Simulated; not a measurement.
# Bi2Te2PbS2 (Aleksite 7 layer): optical spectrum from first principles

Wanted: where Bi2Te2PbS2 (Aleksite 7 layer) starts to absorb, how strongly, and its refractive index. The cell comes from an older database entry, whose edges can differ from later determinations, mostly by under a per cent.

Calculated with an electronic-structure code; DFT, PBE, plane-wave PAW, default files, scalar-relativistic, independent-particle optical response without local fields.

## (1) Starting point

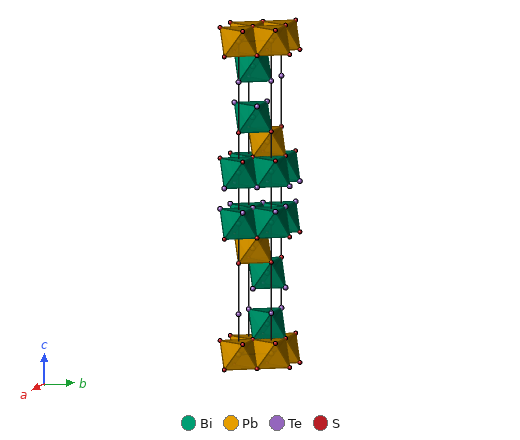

The cell as given, slightly off an axis (bismuth teal, lead orange, tellurium purple, sulfur red). This picture shows the conventional cell, with its axes. Bonds to atoms that aren't drawn are left out. Some periodic images of atoms are drawn too.

## (2) Ground state and bands

First the ground state: is it a metal or has it a gap?

This step: DFT, PBE, plane-wave PAW, default files, scalar-relativistic, ground state.

input.yaml reads:

```yaml
crystal:
  lattice:
    - [2.13505, 1.2326716922, 13.4709566667]
    - [-2.13505, 1.2326716922, 13.4709566667]
    - [0.0, -2.4653433845, 13.4709566667]
  atoms:
    - { symbol: Bi, position: [0.41861, 0.41861, 0.41861] }
    - { symbol: Bi, position: [0.58139, 0.58139, 0.58139] }
    - { symbol: Pb, position: [0.0, 0.0, 0.0] }
    - { symbol: Te, position: [0.12934, 0.12934, 0.12934] }
    - { symbol: Te, position: [0.87066, 0.87066, 0.87066] }
    - { symbol: S, position: [0.70866, 0.70866, 0.70866] }
    - { symbol: S, position: [0.29134, 0.29134, 0.29134] }
kpoints:
  mp_grid: { grid: [6, 6, 6] }
  band_path:
    path:
      - [[0.0, 0.0, 0.0], [0.5, 0.0, 0.0], [0.5, 0.17224888, -0.17224888]]
      - [[0.82775112, 0.5, 0.17224888], [0.5, 0.5, 0.5], [0.0, 0.0, 0.0], [0.33612444, 0.0, -0.33612444]]
      - [[0.66387556, 0.33612444, 0.0], [0.5, 0.5, 0.0], [0.66387556, 0.66387556, 0.17224888], [0.5, 0.5, 0.5]]
      - [[0.5, 0.0, 0.0], [0.82775112, 0.33612444, 0.33612444]]
    npoints: 6
scf:
  occupations: { method: fermi_dirac, width: 0.05 }
  n_extra_bands: 11
hamiltonian:
  xc: pbe
  pseudopotentials: { kind: paw }
output:
  forces: true
  stress: true
  populations: true
  write_bands: true
  write_density: true
  write_potential: true
  elf: true
  volumetric_format: npy
```

Run with:

```bash
$ dft run input.yaml --threads 4 --pin off --max-ram 8192MiB --backend cpu --events-out ev --progress --plain --runs-dir out
```

Numbers of over 12 decimals in the logs are rounded to 6 here.

Output:

```text
basis.fft_grid_basis auto: the FFT boxes are laid along the combinations [[1, -1, 0], [0, 1, 0], [0, -1, 1]] of the cell's own vectors, 4.270, 13.695 and 4.270 Å long. The dense box has 30×96×30 points. Along the cell's own vectors, as sized, it would have 96×96×96, 10.24 times as many. Of the 12 symmetry operations that the crystal satisfies within crystal.symmetry.tolerance (time reversal apart; of a slab, those th [...]
scf.n_extra_bands = 11 over 44 filled bands (N_el = 88.0): the run solves 55 bands
Engine: dft, aarch64-unknown-linux-gnu
Pseudopotentials: kind: paw
Pseudopotential: Bi, paw, valence charge 15, recommended cutoff 420 eV (normal), Bi.paw
Pseudopotential: Pb, paw, valence charge 14, recommended cutoff 420 eV (normal), Pb.paw
Pseudopotential: Te, paw, valence charge 16, recommended cutoff 420 eV (normal), Te.paw
Pseudopotential: S, paw, valence charge 6, recommended cutoff 420 eV (normal), S.paw
Functional definition: PBE
  parameter kappa = 0.804
  parameter beta = 0.066725
  exchange = pbe_x(kappa = kappa, mu = beta*pi^2/3)
  correlation = pbe_c(beta = beta)
Crystal: 7 atoms, lattice volume = 212.718 Å³
Basis set: ecut = 420 eV, 4143 PW (Γ), FFT grids on a1−a2, a2, −a2+a3, exchange–correlation on 60×192×60 points (8 copies of the dense FFT grid, shifted against one another)
Bands: 55, of which v1, the nominal top of the filled ones, is band 44 counted from 1 (43 counted from 0)
Symmetry: 12 space group operations
Space group: R-3m (ITA 166), of the structure as read, at distance tolerance 6.0e-5 Å
k-points: 32 of 216
Non-local potential: Bi, projectors of the file, l = 0: 2, l = 1: 2, l = 2: 2, l = 3: 2
Non-local potential: Pb, projectors of the file, l = 0: 2, l = 1: 2, l = 2: 2, l = 3: 2
Non-local potential: Te, projectors of the file, l = 0: 2, l = 1: 2, l = 2: 2, l = 3: 2
Non-local potential: S, projectors of the file, l = 0: 2, l = 1: 2, l = 2: 2
PAW form: soft (Blöchl's): semilocal exchange-correlation on the pseudo side does not see the compensation charge
PAW one-centre angular grid: Bi, 590 points (default); XC on 64 Gauss nodes
PAW one-centre angular grid: Pb, 590 points (default); XC on 64 Gauss nodes
PAW one-centre angular grid: Te, 590 points (default); XC on 64 Gauss nodes
PAW one-centre angular grid: S, 110 points (default); XC on 64 Gauss nodes
Initial density: superposition of atomic densities (neutral atoms: chi_scale 0, normalization atom), corrected by the library's trained network
Initial wavefunctions: pseudopotential atomic-orbital guess
Functional: x = pbe(κ = 0.804, μ = 0.219515), c = pbe(β = 0.066725)
SCF iter   1: F=—  HF=-52466.091384 eV  |F-HF|=—  |Δ(HF+E_count)|=         —  Δρ=1.12e-3  dr2=4.74e-3  ethr=1.77e-3  ⟨swp⟩=8.8  Hψ=7946  notcnv=0  defer=20
preconditioner: auto → Resta (q_TF=auto, 2.355 Å⁻¹)  ε∞=3.5  [insulator: Δε(μ)=0.336 eV  Ē_g=11.098 eV  σ=0.050 eV  W_gap=0.93  n_scr=52 (ndim 8)  ℏωp=17.6 eV  f_vac=0.012  D(μ)=0.01/eV (n_scr^D=0)  ε∞_Penn≈3.5]
SCF iter   2: F=—  HF=-52466.088454 eV  |F-HF|=—  |Δ(HF+E_count)|=   2.93e-3  Δρ=5.50e-4  dr2=6.10e-4  ethr=5.38e-6  ⟨swp⟩=2.7  Hψ=3549  notcnv=0  defer=46
SCF iter   3: F=—  HF=-52466.088739 eV  |F-HF|=—  |Δ(HF+E_count)|=   2.85e-4  Δρ=2.75e-4  dr2=1.84e-4  ethr=6.93e-7  ⟨swp⟩=2.2  Hψ=2182  notcnv=0  defer=46
SCF iter   4: F=—  HF=-52466.088900 eV  |F-HF|=—  |Δ(HF+E_count)|=   1.61e-4  Δρ=1.37e-4  dr2=3.47e-4  ethr=2.09e-7  ⟨swp⟩=2.1  Hψ=2284  notcnv=0  defer=46
SCF iter   5: F=—  HF=-52466.088890 eV  |F-HF|=—  |Δ(HF+E_count)|=   1.02e-5  Δρ=5.13e-5  dr2=1.09e-5  ethr=2.09e-7  ⟨swp⟩=1.9  Hψ=1898  notcnv=0  defer=46
SCF iter   6: F=—  HF=-52466.088852 eV  |F-HF|=—  |Δ(HF+E_count)|=   3.82e-5  Δρ=1.33e-5  dr2=4.88e-7  ethr=1.24e-8  ⟨swp⟩=2.0  Hψ=2282  notcnv=0  defer=46
SCF iter   7: F=-52466.088852 eV  HF=-52466.088852 eV  |F-HF|=1.80e-8  |Δ(HF+E_count)|=   6.08e-7  Δρ=4.29e-6  dr2=6.43e-8  ethr=1.14e-10  ⟨swp⟩=16.5  Hψ=15468  notcnv=0
SCF 1 converged in 7 iterations: F = -52466.088852 eV  dr2 = 6.43e-8
  greatest PAW one-centre occupation: 0.998 electrons in one spin orbital (limit 2), on the Te atom at site 4 (counted from 0), in its partial waves of l = 2
NSCF: frozen V_eff on 58 k-points
SCF converged after 7 iterations
Free energy (F): -52466.088852 eV
Harris-Foulkes:  -52466.088852 eV  (|F-HF|=1.80e-8)
Internal energy: -52466.088679 eV  (E = F + TS)
E sigma→0 (E₀):  -52466.088765 eV
Entropy (-TS):   -0.000174 eV (-0.025 meV/atom)
Fermi energy:    8.542819 eV
--- Per-component energies (eV) ---
  E_band       = -825.514994
  E_kinetic    = 1461.498499
  E_local      = -7288.840611  (includes V_loc(G=0)·N_el)
  E_nonlocal   = 909.724209
  E_hartree    = 3284.208574
  E_xc         = -967.143867
  E_vxc        = -804.651897  (∫ρ·V_xc dr)
  E_paw        = -42253.610792  (= ΣΔE_a)
  E_vpaw       = -1671.663597  (= ΣTr[D̂ρ^β])
  E_aug_tail   = -0.001191  (compensation charges beyond the density's cutoff)
  E_ewald      = -7611.923501
  E_smearing   = -0.000174  (= −TS)
  E_closure    = 0.000000  (closes the sum)
  Σ components = -52466.088852   (vs F -52466.088852, Δ=0.00e0)
--- Forces (eV/Å), atoms counted from 1 ---
  atom   1  Bi     0.00000000     0.00000000    -0.03972095
  atom   2  Bi     0.00000000    -0.00000000     0.03972095
  atom   3  Pb     0.00000000     0.00000000     0.00000000
  atom   4  Te     0.00000000    -0.00000000     0.03747852
  atom   5  Te     0.00000000     0.00000000    -0.03747852
  atom   6  S      0.00000000     0.00000000    -0.00937028
  atom   7  S      0.00000000    -0.00000000     0.00937028
  max |Σ_I F_I| component: 1.73e-17 eV/Å
--- Stress (GPa, compression-positive) ---
        0.901886       0.000000       0.000000
        0.000000       0.901886      -0.000000
        0.000000      -0.000000       1.105267
  P = ⅓ Tr σ = 0.9697 GPa (9.697 kbar)
--- Band table (eV; the first three rows and the last of 32) ---
  k-point 0: bands = [... 40 lower, 7.4943, 7.4943, 7.5018, 7.9432, 9.1822, 9.6660, 9.9644, 9.9644, ... 7 higher]
  k-point 1: bands = [... 40 lower, 7.1197, 7.4143, 7.6019, 8.0318, 9.3699, 10.1105, 10.1721, 10.5539, ... 7 higher]
  k-point 2: bands = [... 40 lower, 6.9084, 7.0304, 7.1219, 7.5951, 9.8249, 10.2629, 10.5848, 10.9780, ... 7 higher]
  k-point 31: bands = [... 40 lower, 7.3216, 7.5532, 7.5532, 8.3740, 8.7089, 9.7509, 9.7509, 9.9062, ... 7 higher]
--- Löwdin populations: 7 sites ---
  site symbol       q [e]
     0     Bi     14.4762
     1     Bi     14.4762
     2     Pb     13.4913
     3     Te     16.1353
     4     Te     16.1353
     5      S      6.5208
     6      S      6.5208
  spilling = 0.002773 (of n_electrons = 88.000000)
```

The job ended after 9.8 s (4 threads of Arm Neoverse V2, shared host; peak memory 0.89 GiB; 38 s of CPU time).

Reading the cycles: dr2 is the Hartree energy of the density residual (eV), the measure of convergence; HF is the Harris–Foulkes estimate of the energy, which meets the free energy F at convergence.

This step gave:

| Item | Value |
| --- | --- |
| free energy | -52466.0889 eV |
| Fermi energy | 8.543 eV |
| gap by band count | 0.3349 eV |
| electrons | 88 |
| symmetry operations | 12 |
| pressure | 0.9697 GPa |
| volume | 212.7 Å³ |
| gap on the path | 0.3349 eV |
| least direct gap on the path | 0.3349 eV |

There is a gap, 0.33 eV on the path, so no carriers' term is needed. The cell is left with a pressure of 1.0 GPa and forces up to 0.04 eV/Å, as it stands unrelaxed at this level.

Electronic bands along the path, in eV, zero at the Fermi level; v1 is the highest filled band, c1 the lowest empty one:

```csv
point,v4,v3,v2,v1,c1,c2,c3,c4
Γ,-1.05,-1.05,-1.04,-0.60,0.64,1.12,1.42,1.42
L,-1.71,-1.64,-1.58,-0.98,1.17,1.67,1.88,2.17
B1,-2.12,-1.48,-1.16,-0.90,1.58,1.66,2.36,2.90
jump to B,-2.12,-1.48,-1.16,-0.90,1.58,1.66,2.36,2.90
Z,-1.22,-0.99,-0.99,-0.17,0.17,1.21,1.21,1.36
Γ,-1.05,-1.05,-1.04,-0.60,0.64,1.12,1.42,1.42
X,-1.98,-1.62,-1.10,-0.93,1.60,1.64,2.55,2.63
jump to Q,-1.98,-1.62,-1.10,-0.93,1.60,1.64,2.55,2.63
F,-2.09,-1.83,-1.33,-0.73,0.73,1.70,2.20,2.50
P1,-2.04,-1.58,-1.38,-0.83,0.85,1.76,1.90,2.29
Z,-1.22,-0.99,-0.99,-0.17,0.17,1.21,1.21,1.36
jump to L,-1.71,-1.64,-1.58,-0.98,1.17,1.67,1.88,2.17
P,-2.04,-1.58,-1.38,-0.83,0.85,1.76,1.90,2.29
```

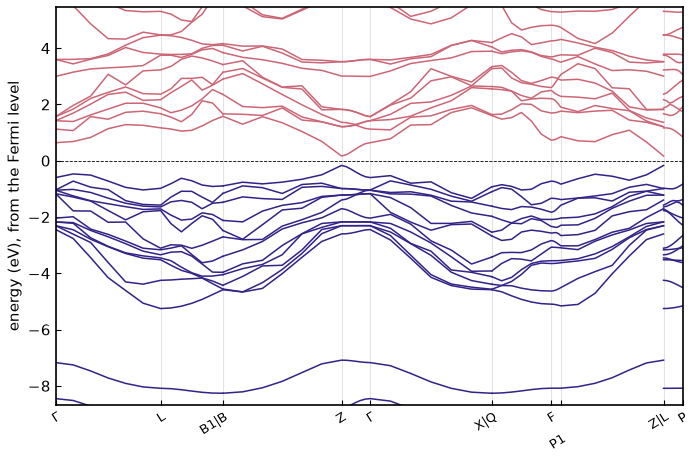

Electronic bands along the path; lines of filled and empty bands in two colours.

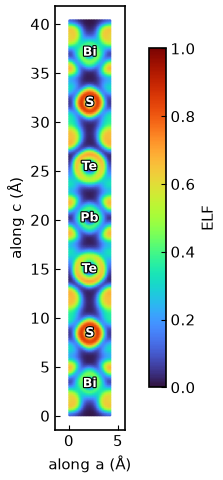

ELF in the ac plane of the conventional cell at fractional y = 0.000, with atoms of Bi and Pb and Te and S within 0.2 Å of it. It is the smooth field of the valence electrons, not physical close to the nuclei. The map starts off the cell's origin, so that atoms lie inside it.

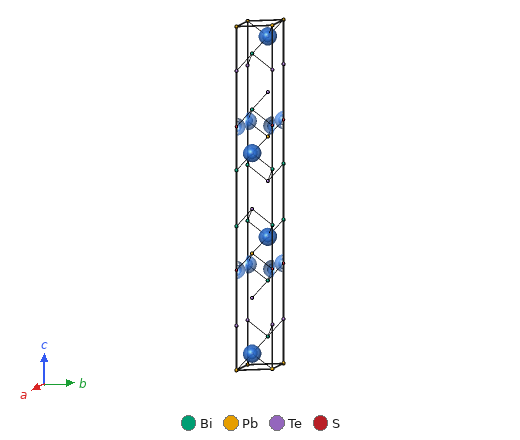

Surface of ELF = 0.78. Bonds to atoms that aren't drawn are left out.

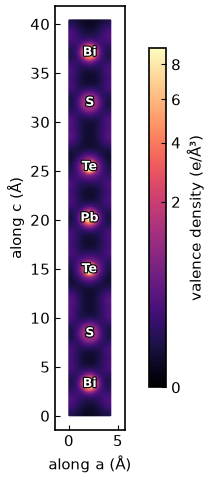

Valence density in the ac plane of the conventional cell at fractional y = 0.000, with atoms of Bi and Pb and Te and S within 0.2 Å of it. It is the smooth field of the valence electrons, not physical close to the nuclei. The map starts off the cell's origin, so that atoms lie inside it. The colour scale is stretched toward low values.

(Part 1 of 2 ends here.)

[Logs are printed without paths, hosts, clocks, repeated set-up lines and the standing remarks that a program may print on its own settings, such as how far it seeks lower states.]

[Hosts, paths, dates, database ids (printed as entryN), source tags and the programs' standing remarks are cut or masked in the printed files.]
